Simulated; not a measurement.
# BH₂+ (singlet): CAM-B3LYP, wB97M-V, B2PLYP, RKS PBE0, RPA-PBE over a scan of the angle H2–B1–H3, aug-cc-pVTZ

How well do these functionals follow the top wave-function level for BH₂+ (singlet) over a scan of the angle H2–B1–H3?

The runs use an electronic-structure code, Gaussian basis; aug-cc-pVTZ, all electrons in the functionals, frozen cores in the correlation of double hybrids and RPA.

The runs, in order: CAM-B3LYP, wB97M-V, B2PLYP, RKS PBE0, RPA-PBE, at 70.7°; 86.6°; 102.0°; 125.6°; 142.4°; 156.1°; 180.0° (not every functional at every point).

7 further runs of the same task are left out: 1 for a known fault of the program, 4 that didn't finish, 2 set aside as unsound or not needed.

## Step 1: The system

The geometry derives from a PBE0/def2-TZVP stationary point (not a proven minimum). One angle is set to the value named; bond lengths are kept.

3 atoms, charge 1, spin multiplicity 1.

Atoms are counted from 1 here; the program's logs count them from 0.

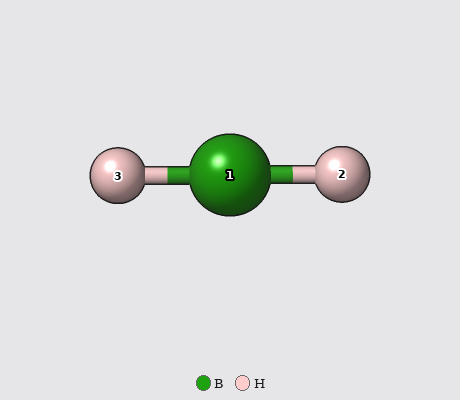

The structure; boron green, hydrogen pink; atoms are numbered from 1 in the order of the file.

No dispersion term is added; wB97M-V holds VV10 nonlocal correlation.

The geometry shown and the zero of energy belong to the point 180.0°. The yardstick, FCI, and other wave-function levels (R restricted, U unrestricted, valence and pair active spaces) come from earlier runs.

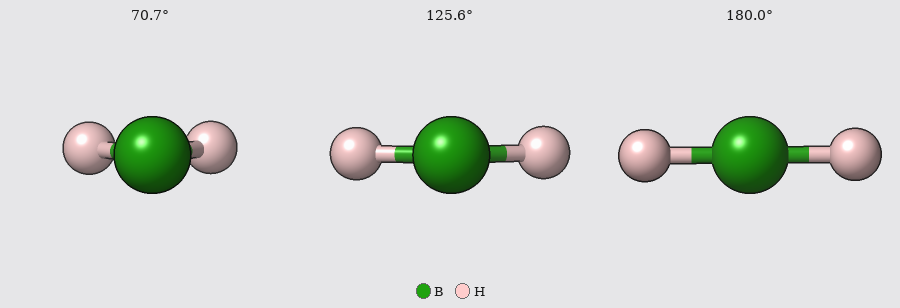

Three points of the scan; sticks are drawn by distance.

## Step 2: CAM-B3LYP, 70.7°

in.yaml reads:

```yaml
crystal:
  periodic: [false, false, false]
  atoms:
    - {symbol: B, position_ang: [-0.151154, 0.000000, 0.000000]}
    - {symbol: H, position_ang: [0.810625, 0.000000, -0.682238]}
    - {symbol: H, position_ang: [0.810625, 0.000000, 0.682238]}
basis:
  gaussian: {orbitals: aug-cc-pVTZ}
total_charge: 1
magnetization: {spin_polarized: true, initial_magnetization: 0}
hamiltonian: {xc: {name: CAM-B3LYP}}
```

Launch:

```bash
dft run in.yaml --threads 1 --pin off --events-out ev --progress --plain --max-ram 2393MiB
```

The log of the run, cut to the lines that bear on the results:

```text
Functional definition: CAM-B3LYP
  name "CAM-B3LYP"
  cite "Yanai, Tew & Handy, Chem. Phys. Lett. 393, 51 (2004) doi:10.1016/j.cplett.2004.06.011"
  cite "Iikura, Tsuneda, Yanai & Hirao, J. Chem. Phys. 115, 3540 (2001) doi:10.1063/1.1383587"
  cite "Becke, Phys. Rev. A 38, 3098 (1988) doi:10.1103/PhysRevA.38.3098"
  cite "Lee, Yang & Parr, Phys. Rev. B 37, 785 (1988) doi:10.1103/PhysRevB.37.785"
  cite "Vosko, Wilk & Nusair, Can. J. Phys. 58, 1200 (1980) doi:10.1139/p80-159"
[...]
  # Exact exchange under (alpha + beta erf(omega r))/r, Becke's under what is left of 1/r.
[...]
363 factors; their error is unknown
179 factors; integrals over basis functions are off by at most 1.3e-4 eV
[...]
mean field -692.58040796 eV, -25.4518605445 hartree, gradient 1.1e-5 eV, S^2 0.652325; 4 other end points of the search recorded, 0 dependent functions left out
reference -692.58048582 eV, -25.4518634060 hartree; 3, 3 occupied and 89, 89 virtual orbitals, 363 factors
Total energy: -692.58048582 eV, -25.4518634060 hartree
```

Run time: 9.6 s. Hardware: 1 thread of Intel Xeon at 2.50GHz, shared host.

From the report: ⟨S²⟩ of the determinant 0.652 (pure singlet: 0.00). The determinant is far from a pure spin state, so its energy mixes those of several spin states (harmless only where they are near-degenerate, as at dissociation).

## Step 3: CAM-B3LYP, 86.6°

in.yaml reads:

```yaml
crystal:
  periodic: [false, false, false]
  atoms:
    - {symbol: B, position_ang: [-0.134871, 0.000000, 0.000000]}
    - {symbol: H, position_ang: [0.723304, 0.000000, -0.808704]}
    - {symbol: H, position_ang: [0.723304, 0.000000, 0.808704]}
basis:
  gaussian: {orbitals: aug-cc-pVTZ}
total_charge: 1
magnetization: {spin_polarized: true, initial_magnetization: 0}
hamiltonian: {xc: {name: CAM-B3LYP}}
```

Same command.

The log of the run, cut to the lines that bear on the results:

```text
Functional definition: CAM-B3LYP
  name "CAM-B3LYP"
  cite "Yanai, Tew & Handy, Chem. Phys. Lett. 393, 51 (2004) doi:10.1016/j.cplett.2004.06.011"
  cite "Iikura, Tsuneda, Yanai & Hirao, J. Chem. Phys. 115, 3540 (2001) doi:10.1063/1.1383587"
  cite "Becke, Phys. Rev. A 38, 3098 (1988) doi:10.1103/PhysRevA.38.3098"
  cite "Lee, Yang & Parr, Phys. Rev. B 37, 785 (1988) doi:10.1103/PhysRevB.37.785"
[...]
  # Exact exchange under (alpha + beta erf(omega r))/r, Becke's under what is left of 1/r.
[...]
363 factors; their error is unknown
179 factors; integrals over basis functions are off by at most 1.3e-4 eV
[...]
mean field -693.64771216 eV, -25.4910832504 hartree, gradient 6.7e-6 eV, S^2 0.049914; 4 other end points of the search recorded, 0 dependent functions left out
reference -693.64778663 eV, -25.4910859872 hartree; 3, 3 occupied and 89, 89 virtual orbitals, 363 factors
Total energy: -693.64778663 eV, -25.4910859872 hartree
```

Wall time 14 s (1 thread of Intel Xeon at 2.50GHz, shared host).

From the report: ⟨S²⟩ of the determinant 0.050 (pure singlet: 0.00).

## Step 4: CAM-B3LYP, 102.0°

in.yaml reads:

```yaml
crystal:
  periodic: [false, false, false]
  atoms:
    - {symbol: B, position_ang: [-0.116626, 0.000000, 0.000000]}
    - {symbol: H, position_ang: [0.625457, 0.000000, -0.916396]}
    - {symbol: H, position_ang: [0.625457, 0.000000, 0.916396]}
basis:
  gaussian: {orbitals: aug-cc-pVTZ}
total_charge: 1
hamiltonian: {xc: {name: CAM-B3LYP}}
```

Launched as before.

The log of the run, cut to the lines that bear on the results:

```text
Functional definition: CAM-B3LYP
  name "CAM-B3LYP"
  cite "Yanai, Tew & Handy, Chem. Phys. Lett. 393, 51 (2004) doi:10.1016/j.cplett.2004.06.011"
  cite "Iikura, Tsuneda, Yanai & Hirao, J. Chem. Phys. 115, 3540 (2001) doi:10.1063/1.1383587"
  cite "Becke, Phys. Rev. A 38, 3098 (1988) doi:10.1103/PhysRevA.38.3098"
  cite "Lee, Yang & Parr, Phys. Rev. B 37, 785 (1988) doi:10.1103/PhysRevB.37.785"
[...]
  # Exact exchange under (alpha + beta erf(omega r))/r, Becke's under what is left of 1/r.
[...]
363 factors; their error is unknown
179 factors; integrals over basis functions are off by at most 1.4e-4 eV
[...]
mean field -694.71321983 eV, -25.5302399353 hartree, gradient 1.5e-5 eV, S^2 0.000000; 0 other end points of the search recorded, 0 dependent functions left out
reference -694.71329226 eV, -25.5302425969 hartree; 3, 3 occupied and 89, 89 virtual orbitals, 363 factors
Total energy: -694.71329226 eV, -25.5302425969 hartree
```

Wall time 4.4 s (1 thread of Intel Xeon at 2.50GHz, shared host).

## Step 5: CAM-B3LYP, 125.6°

in.yaml reads:

```yaml
crystal:
  periodic: [false, false, false]
  atoms:
    - {symbol: B, position_ang: [-0.084710, 0.000000, 0.000000]}
    - {symbol: H, position_ang: [0.454291, 0.000000, -1.048783]}
    - {symbol: H, position_ang: [0.454291, 0.000000, 1.048783]}
basis:
  gaussian: {orbitals: aug-cc-pVTZ}
total_charge: 1
hamiltonian: {xc: {name: CAM-B3LYP}}
```

Launched as before.

The log of the run, cut to the lines that bear on the results:

```text
Functional definition: CAM-B3LYP
  name "CAM-B3LYP"
  cite "Yanai, Tew & Handy, Chem. Phys. Lett. 393, 51 (2004) doi:10.1016/j.cplett.2004.06.011"
  cite "Iikura, Tsuneda, Yanai & Hirao, J. Chem. Phys. 115, 3540 (2001) doi:10.1063/1.1383587"
  cite "Becke, Phys. Rev. A 38, 3098 (1988) doi:10.1103/PhysRevA.38.3098"
  cite "Lee, Yang & Parr, Phys. Rev. B 37, 785 (1988) doi:10.1103/PhysRevB.37.785"
[...]
  # Exact exchange under (alpha + beta erf(omega r))/r, Becke's under what is left of 1/r.
[...]
363 factors; their error is unknown
179 factors; integrals over basis functions are off by at most 1.4e-4 eV
[...]
mean field -695.87928652 eV, -25.5730920957 hartree, gradient 7.2e-5 eV, S^2 0.000000; 0 other end points of the search recorded, 0 dependent functions left out
reference -695.87935725 eV, -25.5730946948 hartree; 3, 3 occupied and 89, 89 virtual orbitals, 363 factors
Total energy: -695.87935725 eV, -25.5730946948 hartree
```

Wall time 2 s (1 thread of Intel Xeon at 2.50GHz, shared host).

## Step 6: CAM-B3LYP, 142.4°

in.yaml reads:

```yaml
crystal:
  periodic: [false, false, false]
  atoms:
    - {symbol: B, position_ang: [-0.059723, 0.000000, 0.000000]}
    - {symbol: H, position_ang: [0.320287, 0.000000, -1.116271]}
    - {symbol: H, position_ang: [0.320287, 0.000000, 1.116271]}
basis:
  gaussian: {orbitals: aug-cc-pVTZ}
total_charge: 1
hamiltonian: {xc: {name: CAM-B3LYP}}
```

The command is unchanged.

The log of the run, cut to the lines that bear on the results:

```text
Functional definition: CAM-B3LYP
  name "CAM-B3LYP"
  cite "Yanai, Tew & Handy, Chem. Phys. Lett. 393, 51 (2004) doi:10.1016/j.cplett.2004.06.011"
  cite "Iikura, Tsuneda, Yanai & Hirao, J. Chem. Phys. 115, 3540 (2001) doi:10.1063/1.1383587"
  cite "Becke, Phys. Rev. A 38, 3098 (1988) doi:10.1103/PhysRevA.38.3098"
  cite "Lee, Yang & Parr, Phys. Rev. B 37, 785 (1988) doi:10.1103/PhysRevB.37.785"
[...]
  # Exact exchange under (alpha + beta erf(omega r))/r, Becke's under what is left of 1/r.
[...]
363 factors; their error is unknown
179 factors; integrals over basis functions are off by at most 1.3e-4 eV
[...]
mean field -696.41973688 eV, -25.5929532799 hartree, gradient 5.5e-5 eV, S^2 0.000000; 0 other end points of the search recorded, 0 dependent functions left out
reference -696.41980663 eV, -25.5929558434 hartree; 3, 3 occupied and 89, 89 virtual orbitals, 363 factors
Total energy: -696.41980663 eV, -25.5929558434 hartree
```

Run time: 1.9 s. Hardware: 1 thread of Intel Xeon at 2.50GHz, shared host.

## Step 7: CAM-B3LYP, 156.1°

in.yaml reads:

```yaml
crystal:
  periodic: [false, false, false]
  atoms:
    - {symbol: B, position_ang: [-0.038372, 0.000000, 0.000000]}
    - {symbol: H, position_ang: [0.205787, 0.000000, -1.153627]}
    - {symbol: H, position_ang: [0.205787, 0.000000, 1.153627]}
basis:
  gaussian: {orbitals: aug-cc-pVTZ}
total_charge: 1
hamiltonian: {xc: {name: CAM-B3LYP}}
```

Launched as before.

The log of the run, cut to the lines that bear on the results:

```text
Functional definition: CAM-B3LYP
  name "CAM-B3LYP"
  cite "Yanai, Tew & Handy, Chem. Phys. Lett. 393, 51 (2004) doi:10.1016/j.cplett.2004.06.011"
  cite "Iikura, Tsuneda, Yanai & Hirao, J. Chem. Phys. 115, 3540 (2001) doi:10.1063/1.1383587"
  cite "Becke, Phys. Rev. A 38, 3098 (1988) doi:10.1103/PhysRevA.38.3098"
  cite "Lee, Yang & Parr, Phys. Rev. B 37, 785 (1988) doi:10.1103/PhysRevB.37.785"
[...]
  # Exact exchange under (alpha + beta erf(omega r))/r, Becke's under what is left of 1/r.
[...]
363 factors; their error is unknown
179 factors; integrals over basis functions are off by at most 1.2e-4 eV
[...]
mean field -696.70519562 eV, -25.6034436953 hartree, gradient 3.0e-5 eV, S^2 0.000000; 0 other end points of the search recorded, 0 dependent functions left out
reference -696.70526504 eV, -25.6034462465 hartree; 3, 3 occupied and 89, 89 virtual orbitals, 363 factors
Total energy: -696.70526504 eV, -25.6034462465 hartree
```

Wall time 2.9 s (1 thread of Intel Xeon at 2.50GHz, shared host).

## Step 8: CAM-B3LYP, 180.0°

in.yaml reads:

```yaml
crystal:
  periodic: [false, false, false]
  atoms:
    - {symbol: B, position_ang: [0.000000, 0.000000, 0.000000]}
    - {symbol: H, position_ang: [0.000000, 0.000000, -1.179181]}
    - {symbol: H, position_ang: [0.000000, 0.000000, 1.179181]}
basis:
  gaussian: {orbitals: aug-cc-pVTZ}
total_charge: 1
hamiltonian: {xc: {name: CAM-B3LYP}}
```

The command is unchanged.

The log of the run, cut to the lines that bear on the results:

```text
Functional definition: CAM-B3LYP
  name "CAM-B3LYP"
  cite "Yanai, Tew & Handy, Chem. Phys. Lett. 393, 51 (2004) doi:10.1016/j.cplett.2004.06.011"
  cite "Iikura, Tsuneda, Yanai & Hirao, J. Chem. Phys. 115, 3540 (2001) doi:10.1063/1.1383587"
  cite "Becke, Phys. Rev. A 38, 3098 (1988) doi:10.1103/PhysRevA.38.3098"
  cite "Lee, Yang & Parr, Phys. Rev. B 37, 785 (1988) doi:10.1103/PhysRevB.37.785"
[...]
  # Exact exchange under (alpha + beta erf(omega r))/r, Becke's under what is left of 1/r.
[...]
363 factors; their error is unknown
179 factors; integrals over basis functions are off by at most 1.0e-4 eV
[...]
mean field -696.89527280 eV, -25.6104289028 hartree, gradient 1.1e-5 eV, S^2 0.000000; 0 other end points of the search recorded, 0 dependent functions left out
reference -696.89534254 eV, -25.6104314658 hartree; 3, 3 occupied and 89, 89 virtual orbitals, 363 factors
Total energy: -696.89534254 eV, -25.6104314658 hartree
```

Run time: 2 s. Hardware: 1 thread of Intel Xeon at 2.50GHz, shared host.

## Step 9: wB97M-V, 70.7°

in.yaml reads:

```yaml
crystal:
  periodic: [false, false, false]
  atoms:
    - {symbol: B, position_ang: [-0.151154, 0.000000, 0.000000]}
    - {symbol: H, position_ang: [0.810625, 0.000000, -0.682238]}
    - {symbol: H, position_ang: [0.810625, 0.000000, 0.682238]}
basis:
  gaussian: {orbitals: aug-cc-pVTZ}
total_charge: 1
magnetization: {spin_polarized: true, initial_magnetization: 0}
hamiltonian: {xc: {name: wB97M-V}}
output: {forces: true, orbitals: {seedname: orbitals}}
```

The command is unchanged.

The log of the run:

```text
Functional definition: wB97M-V
  name "wB97M-V"
  cite "Mardirossian & Head-Gordon, J. Chem. Phys. 144, 214110 (2016) doi:10.1063/1.4952647"
  cite "Becke, J. Chem. Phys. 107, 8554 (1997) doi:10.1063/1.475007"
  cite "Vydrov & Van Voorhis, J. Chem. Phys. 133, 244103 (2010) doi:10.1063/1.3521275"
  # Of w^i u^j: cxij and so on, Table III.
  parameter omega = 0.3/bohr
  parameter cx = 0.15
  parameter cx01 = 1.007
  parameter cx10 = 0.259
  parameter css00 = 0.443
  parameter css04 = -1.437
  parameter css10 = -4.535
  parameter css20 = -3.390
  parameter css43 = 4.278
  parameter cos00 = 1.000
  parameter cos10 = 1.358
  parameter cos20 = 2.924
  parameter cos21 = -8.812
  parameter cos60 = -1.390
  parameter cos61 = 9.142
  parameter b = 6.0
  parameter c = 0.01
  gx(w, u) = 1 - cx + cx01*u + cx10*w
  gss(w, u) = css00 + css04*u^4 + css10*w + css20*w^2 + css43*w^4*u^3
  gos(w, u) = cos00 + cos10*w + (cos20 + cos21*u)*w^2 + (cos60 + cos61*u)*w^6
  exchange = spin_sum(e_x_unif_sr(omega)*gx(b97_w, b97_u_x)) + cx*exact_x_sr(omega) + exact_x_lr(omega)
  correlation = spin_sum(e_c_pw_mod_same_spin*gss(b97_w, b97_u_same))
      + integral(e_c_pw_mod_opposite_spin*gos(b97_w_opposite, b97_u_opposite)) + vv10(b, c)
363 factors; their error is unknown
179 factors; integrals over basis functions are off by at most 5.6e-5 eV
mean field evaluation 1: about -691.5421 eV, gradient 1.2e1 eV
mean field evaluation 2: about -692.3675 eV, gradient 3.0e0 eV
mean field evaluation 4: about -692.4397 eV, gradient 2.3e-1 eV
mean field evaluation 8: about -692.4255 eV, gradient 3.0e-2 eV
mean field evaluation 16: about -692.4786 eV, gradient 6.5e-1 eV
mean field evaluation 32: about -692.4409 eV, gradient 2.6e-3 eV
mean field -692.53751919 eV, -25.4502844114 hartree, gradient 1.0e-5 eV, S^2 0.506608; 6 other end points of the search recorded, 0 dependent functions left out
the calculation of the forces begins
reference -692.53754861 eV, -25.4502854926 hartree; 3, 3 occupied and 89, 89 virtual orbitals, 363 factors
Total energy: -692.53754861 eV, -25.4502854926 hartree
Atom 0 at    -0.151154     0.000000     0.000000 Å, force     1.766739    -0.000000     0.000001 eV/Å
Atom 1 at     0.810625     0.000000    -0.682238 Å, force    -0.883370     0.000000    -3.366193 eV/Å
Atom 2 at     0.810625     0.000000     0.682238 Å, force    -0.883370     0.000000     3.366192 eV/Å
Dipole moment:    -0.201166    -0.000000     0.000000 e Å
```

Wall time 24 s (1 thread of Intel Xeon at 2.50GHz, shared host).

From the report: ⟨S²⟩ of the determinant 0.507 (pure singlet: 0.00). The determinant is far from a pure spin state, so its energy mixes those of several spin states (harmless only where they are near-degenerate, as at dissociation).

## Step 10: wB97M-V, 86.6°

in.yaml reads:

```yaml
crystal:
  periodic: [false, false, false]
  atoms:
    - {symbol: B, position_ang: [-0.134871, 0.000000, 0.000000]}
    - {symbol: H, position_ang: [0.723304, 0.000000, -0.808704]}
    - {symbol: H, position_ang: [0.723304, 0.000000, 0.808704]}
basis:
  gaussian: {orbitals: aug-cc-pVTZ}
total_charge: 1
magnetization: {spin_polarized: true, initial_magnetization: 0}
hamiltonian: {xc: {name: wB97M-V}}
output: {forces: true, orbitals: {seedname: orbitals}}
```

Same command.

The log of the run, cut to the lines that bear on the results:

```text
Functional definition: wB97M-V
  name "wB97M-V"
  cite "Mardirossian & Head-Gordon, J. Chem. Phys. 144, 214110 (2016) doi:10.1063/1.4952647"
  cite "Becke, J. Chem. Phys. 107, 8554 (1997) doi:10.1063/1.475007"
  cite "Vydrov & Van Voorhis, J. Chem. Phys. 133, 244103 (2010) doi:10.1063/1.3521275"
  # Of w^i u^j: cxij and so on, Table III.
[...]
  gx(w, u) = 1 - cx + cx01*u + cx10*w
[...]
reference -693.80511499 eV, -25.4968676979 hartree; 3, 3 occupied and 89, 89 virtual orbitals, 363 factors
Total energy: -693.80511499 eV, -25.4968676979 hartree
Atom 0 at    -0.134871     0.000000     0.000000 Å, force     4.275884     0.000000     0.000000 eV/Å
Atom 1 at     0.723304     0.000000    -0.808704 Å, force    -2.137942     0.000000    -3.121658 eV/Å
Atom 2 at     0.723304     0.000000     0.808704 Å, force    -2.137942    -0.000000     3.121658 eV/Å
Dipole moment:    -0.329343     0.000000    -0.000000 e Å
```

Wall time 18 s (1 thread of Intel Xeon at 2.50GHz, shared host).

From the report: ⟨S²⟩ of the determinant 0.000 (pure singlet: 0.00).

(Part 1 of 3 ends here.)
